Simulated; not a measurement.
# Formation energy of Br_i in SrBr₂

A Br interstitial, placed in a void with 9 neighbours (Br_i) in SrBr₂ (Pnma), in a supercell of 48 atoms. The energies are PBEsol results of an electronic-structure code. Zero on the horizontal axis is the valence edge.

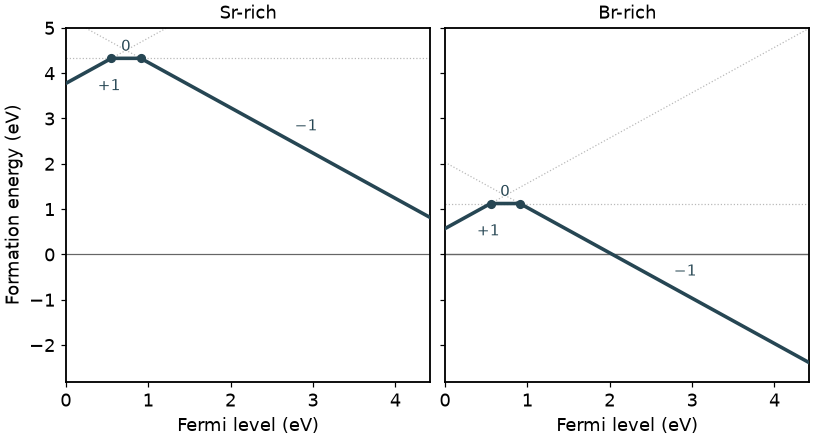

As the Fermi level rises through the gap, the lowest state goes +1 → 0 → −1. The transition levels are ε(+1/0) = 0.55 eV and ε(0/−1) = 0.91 eV above the valence edge. Going from Sr-rich to Br-rich conditions lowers all formation energies by 3.20 eV and leaves the transition levels where they are. Dotted lines continue the other charge states. Under Br-rich conditions the energy falls below zero for some positions of the Fermi level, where the crystal would take up the defect by itself. Each limit is set by that element alone; where another compound of these elements is stable, the true range is narrower. Charge states from +1 to −1 were run. Only this site was run; in some charge states another one may be lower. Charged states carry corrections for the periodic images and the potential's zero, of up to 0.41 eV. The gap of 4.42 eV is that of PBEsol, which is as a rule too small; with a hybrid functional levels can move by an eV or more too. The host's structure is taken as given; whether SrBr₂ has it at room conditions isn't tested.

Values given without a source come from calculations.

Wall times in the study that this comes from, which may hold more runs than are used here, all on 4 threads of Arm Neoverse V1, shared host:

| run | level | formula | atoms | charge | k-mesh | cutoff | wall time |
| --- | --- | --- | --- | --- | --- | --- | --- |
| cell relaxation | PBEsol | SrBr2 | 12 | 0 | 3×6×4 | 420 eV | 41 s |
| DFPT phonons | PBEsol | SrBr2 | 12 | 0 | 2×5×3 | 420 eV | 4.6 min |
| relaxation of atoms | PBEsol | Sr16Br33 | 49 | -1 | 1×1×1 | 420 eV | 49 s |
| relaxation of atoms | PBEsol, spin-polarised | Sr16Br33 | 49 | 0 | 1×1×1 | 420 eV | 2.5 min |
| relaxation of atoms | PBEsol | Sr16Br33 | 49 | +1 | 1×1×1 | 420 eV | 2.6 min |
| relaxation of atoms | PBEsol | SrBr2 | 48 | 0 | 1×1×1 | 420 eV | 26 s |
| SCF, from a saved state | PBEsol | Sr16Br33 | 49 | -1 | 1×1×1 | 420 eV | 10 s |
| SCF and fields at the nuclei, from a saved state | PBEsol, spin-polarised | Sr16Br33 | 49 | 0 | 1×1×1 | 420 eV | 27 s |
| SCF, from a saved state | PBEsol | Sr16Br33 | 49 | +1 | 1×1×1 | 420 eV | 9.6 s |
| SCF | PBEsol | SrBr2 | 48 | 0 | 1×1×1 | 420 eV | 22 s |
| place-levels (post-processing) | PBEsol | Sr16Br33 | 49 | 0 | – | – | 0.3 s |

Each time is that of one step. Some steps read the files of earlier runs, which need not all be listed here.
